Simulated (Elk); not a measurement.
# Which kernel shows the exciton? All-electron spectra of KBr (Fm-3m), part 2 of 2

Aim: the absorption spectrum of KBr (Fm-3m) from independent particles, RPA, two TDDFT kernels and the Bethe-Salpeter equation.

Elk 11.2.3 (patched build); PBE with a scissors shift, linear response and BSE, all-electron APW+lo. Known limits of the many-body steps: not at the basis limit; bindings not settled in the k mesh.

So far. Step 8 (Adiabatic LDA kernel): ε(0) = 2.19, tallest peak 3.33 at 9.51 eV. Step 10 (BSE): ε(0) = 1.98, tallest peak 4.73 at 7.46 eV; lowest state 5.866 eV.

## 11. BSE, triplet (no exchange term)

Level of this step: Bethe-Salpeter equation on PBE with a scissors shift, all-electron APW+lo (Elk).

elk.in

```
tasks
  185
  186
  187

xctype
  20

rgkmax
  8.5

gmaxvr
  18.0

lmaxapw
  10

lmaxo
  8

nxlo
  2

lorbcnd
  .true.

autolinengy
  .true.

tshift
  .false.

ngridk
  4 4 4

vkloff
  0.05 0.15 0.25

nempty
  10

swidth
  0.00551

scissor
  0.09447

gmaxrf
  2.5

wplot
  320 100 0
  0.0 0.5884

optcomp
  1 1
  2 2
  3 3

nvbse
  3

ncbse
  3

hxbse
  .false.

sppath
  './'

avec
  0.0000000000 6.2360962113 6.2360962113
  6.2360962113 0.0000000000 6.2360962113
  6.2360962113 6.2360962113 0.0000000000

atoms
  2
  'K.in'
  1
  0.0000000000 0.0000000000 0.0000000000
  'Br.in'
  1
  0.5000000000 0.5000000000 0.5000000000
```

On the command line:

```console
$ OMP_NUM_THREADS=4 elk > log
```

Numbers of over 12 decimals in the logs are rounded to 6 here.

The log of the run:

```text
┌─────────────────────────────────┐
│ Elk code version 11.2.3 started │
└─────────────────────────────────┘

Info(readinput): the functional depends on the density's gradient
 muffin-tin radial points multiplied by    2.00000
 (not where nrmtscf is given)

┌────────────────────┐
│ Current task : 185 │
└────────────────────┘

Info(writehmlbse): setting up BSE Hamiltonian matrix
Info(hmldbse): 1 of 64 k-points
Info(hmldbse): 2 of 64 k-points
[... further progress lines ...]

Info(writehmlbse): BSE Hamiltonian matrix written to HMLBSE.OUT

┌────────────────────┐
│ Current task : 186 │
└────────────────────┘
Info(writeevbse): diagonalising the BSE Hamiltonian matrix

Info(writeevbse):
 BSE eigenvectors and eigenvalues written to EVBSE.OUT
 BSE eigenvalues written to EIGVAL_BSE.OUT

┌────────────────────┐
│ Current task : 187 │
└────────────────────┘

Info(dielectric_bse):
 dielectric tensor written to EPSILON_BSE_ij.OUT
 for components
  i = 1, j = 1
  i = 2, j = 2
  i = 3, j = 3

┌──────────────────┐
│ Elk code stopped │
└──────────────────┘
```

Run time: 43 s. Hardware: 4 threads of Arm Neoverse V1, shared host; peak memory 0.19 GiB; 2.9 min of CPU time.

The lowest triplet lies at 5.786 eV; without spin-orbit coupling triplets are dark, so no spectrum is read.

## 12. BSE, no direct term

elk.in, as its differences from that of step 11:

```diff
@@ -65,3 +65,3 @@
 
-hxbse
+hdbse
   .false.
```

On the command line:

```console
$ OMP_NUM_THREADS=4 elk > log
```

The log of the run:

```text
┌─────────────────────────────────┐
│ Elk code version 11.2.3 started │
└─────────────────────────────────┘

Info(readinput): the functional depends on the density's gradient
 muffin-tin radial points multiplied by    2.00000
 (not where nrmtscf is given)

┌────────────────────┐
│ Current task : 185 │
└────────────────────┘

Info(writehmlbse): setting up BSE Hamiltonian matrix
Info(hmlxbse): 1 of 64 k-points
Info(hmlxbse): 3 of 64 k-points
[... further progress lines ...]

Info(writehmlbse): BSE Hamiltonian matrix written to HMLBSE.OUT

┌────────────────────┐
│ Current task : 186 │
└────────────────────┘
Info(writeevbse): diagonalising the BSE Hamiltonian matrix

Info(writeevbse):
 BSE eigenvectors and eigenvalues written to EVBSE.OUT
 BSE eigenvalues written to EIGVAL_BSE.OUT

┌────────────────────┐
│ Current task : 187 │
└────────────────────┘

Info(dielectric_bse):
 dielectric tensor written to EPSILON_BSE_ij.OUT
 for components
  i = 1, j = 1
  i = 2, j = 2
  i = 3, j = 3

┌──────────────────┐
│ Elk code stopped │
└──────────────────┘
```

Elapsed: 14 s, on 4 threads; peak memory 0.19 GiB; 62 s of CPU time.

ε(0) = 1.71, tallest peak 3.58 at 12.31 eV; lowest state 7.107 eV.

## 13. BSE, fewer transitions

elk.in, as its differences from that of step 12:

```diff
@@ -60,9 +60,6 @@
 nvbse
-  3
+  2
 
 ncbse
-  3
-
-hdbse
-  .false.
+  2
```

On the command line:

```console
$ OMP_NUM_THREADS=4 elk > log
```

The log of the run:

```text
┌─────────────────────────────────┐
│ Elk code version 11.2.3 started │
└─────────────────────────────────┘

Info(readinput): the functional depends on the density's gradient
 muffin-tin radial points multiplied by    2.00000
 (not where nrmtscf is given)

┌────────────────────┐
│ Current task : 185 │
└────────────────────┘

Info(writehmlbse): setting up BSE Hamiltonian matrix
Info(hmlxbse): 1 of 64 k-points
Info(hmlxbse): 2 of 64 k-points
[... further progress lines ...]

Info(writehmlbse): BSE Hamiltonian matrix written to HMLBSE.OUT

┌────────────────────┐
│ Current task : 186 │
└────────────────────┘
Info(writeevbse): diagonalising the BSE Hamiltonian matrix

Info(writeevbse):
 BSE eigenvectors and eigenvalues written to EVBSE.OUT
 BSE eigenvalues written to EIGVAL_BSE.OUT

┌────────────────────┐
│ Current task : 187 │
└────────────────────┘

Info(dielectric_bse):
 dielectric tensor written to EPSILON_BSE_ij.OUT
 for components
  i = 1, j = 1
  i = 2, j = 2
  i = 3, j = 3

┌──────────────────┐
│ Elk code stopped │
└──────────────────┘
```

Elapsed: 38 s, on 4 threads; peak memory 0.18 GiB; 2.6 min of CPU time.

ε(0) = 1.68, tallest peak 5.55 at 6.75 eV; lowest state 5.952 eV.

## 14. BSE, beyond Tamm-Dancoff

elk.in, as its differences from that of step 13:

```diff
@@ -60,6 +60,9 @@
 nvbse
-  2
+  3
 
 ncbse
-  2
+  3
+
+bsefull
+  .true.
```

On the command line:

```console
$ OMP_NUM_THREADS=4 elk > log
```

The log of the run:

```text
┌─────────────────────────────────┐
│ Elk code version 11.2.3 started │
└─────────────────────────────────┘

Info(readinput): the functional depends on the density's gradient
 muffin-tin radial points multiplied by    2.00000
 (not where nrmtscf is given)

┌────────────────────┐
│ Current task : 185 │
└────────────────────┘

Info(writehmlbse): setting up BSE Hamiltonian matrix
Info(hmlxbse): 1 of 64 k-points
Info(hmlxbse): 2 of 64 k-points
[... further progress lines ...]

Info(writehmlbse): BSE Hamiltonian matrix written to HMLBSE.OUT

┌────────────────────┐
│ Current task : 186 │
└────────────────────┘
Info(writeevbse): diagonalising the BSE Hamiltonian matrix

Info(writeevbse):
 BSE eigenvectors and eigenvalues written to EVBSE.OUT
 BSE eigenvalues written to EIGVAL_BSE.OUT

┌────────────────────┐
│ Current task : 187 │
└────────────────────┘

Info(dielectric_bse):
 dielectric tensor written to EPSILON_BSE_ij.OUT
 for components
  i = 1, j = 1
  i = 2, j = 2
  i = 3, j = 3

┌──────────────────┐
│ Elk code stopped │
└──────────────────┘
```

Run time: 92 s. Hardware: 4 threads; peak memory 0.22 GiB; 6 min of CPU time.

ε(0) = 1.99, tallest peak 4.78 at 7.41 eV; lowest state 5.866 eV.

## 15. BSE, no conduction bands

elk.in, as its differences from that of step 14:

```diff
@@ -63,6 +63,3 @@
 ncbse
-  3
-
-bsefull
-  .true.
+  0
```

On the command line:

```console
$ OMP_NUM_THREADS=4 elk > log
```

The log of the run:

```text
┌─────────────────────────────────┐
│ Elk code version 11.2.3 started │
└─────────────────────────────────┘

Info(readinput): the functional depends on the density's gradient
 muffin-tin radial points multiplied by    2.00000
 (not where nrmtscf is given)

┌────────────────────┐
│ Current task : 185 │
└────────────────────┘

Error(genidxbse): invalid number of valence or conduction transition states : 3 0
```

Elapsed: 0.64 s, on 4 threads; peak memory 0.14 GiB.

The run stopped with an error after 0.64 s.

The program's words: Error(genidxbse): invalid number of valence or conduction transition states : 3 0

The fault put into this input: no conduction bands.

## 16. The spectra together

All on the shifted 4×4×4 mesh, broadened by 0.15 eV. Times are wall times on 4 threads of Arm Neoverse V1, shared host, good to a factor of about two. BSE times leave out the screening step.

```
                          level  ε(0)  tallest peak (eV)  height  lowest state (eV)  binding (eV)   time
          independent particles  2.41               9.51    4.66                  -             -  1.9 s
          RPA with local fields  2.11               9.61    3.03                  -             -  7.4 s
               bootstrap kernel  2.48               9.36    5.36                  -             -  7.6 s
           adiabatic LDA kernel  2.19               9.51    3.33                  -             -   10 s
                            BSE  1.98               7.46    4.73              5.866         1.234   53 s
BSE, triplet (no exchange term)     -                  -       -              5.786         1.315   43 s
            BSE, no direct term  1.71              12.31    3.58              7.107        -0.006   14 s
         BSE, fewer transitions  1.68               6.75    5.55              5.952         1.149   38 s
       BSE, beyond Tamm-Dancoff  1.99               7.41    4.78              5.866         1.234   92 s
```

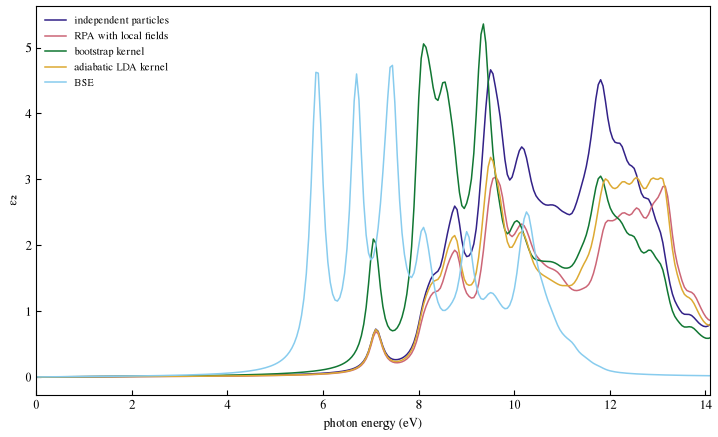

ε₂ at each level.

## 17. What came out

```json
{"PBE gap": "4.44 eV", "TB09 gap": "7.01 eV (loop not fully converged; the shift rests on it)", "lowest exciton, BSE": "5.87 eV (not settled in the k mesh)", "kernel nearest to BSE": "bootstrap kernel"}
```

Judged by the weight under ε₂ up to 1 eV above the direct gap, bootstrap kernel comes nearest to BSE (35 % of it); the others hold 11 % (independent particles), 10 % (adiabatic LDA kernel) and 9 % (RPA with local fields). BSE puts the lowest exciton at 5.87 eV, 1.23 eV under the least direct gap on this mesh; one mesh cell's Coulomb term is 1.17 eV, so the binding is not shown settled. Local fields lower ε(0) from 2.41 to 2.11. BSE gives 1.98 from its narrow window of bands, against 1.71 without the direct term. No kernel puts its tallest peak under the direct gap; smaller peaks under it are not judged by this test. The variant «triplet (no exchange term)» moves the lowest state by −0.080 eV. The variant «no direct term» moves the lowest state by +1.240 eV. The variant «fewer transitions» moves the lowest state by +0.086 eV. The variant «beyond Tamm-Dancoff» moves the lowest state by under 1 meV. The mesh is coarse, so peak shapes are jagged and only trends between levels carry over. The shifted mesh breaks the symmetry, so axes that should agree can differ.

[Paths, hosts, dates, memory and timing lines, banners, echoed tables and standing remarks are left out of the program output.]

[Logs are printed without paths, hosts, clocks, repeated set-up lines and the standing remarks that a program may print on its own settings, such as how far it seeks lower states.]

[Runs of the session that timed out or met a known fault of the program may be left out.]

[Hosts, paths, dates, database ids (printed as entryN), source tags and the programs' standing remarks are cut or masked in the printed files.]
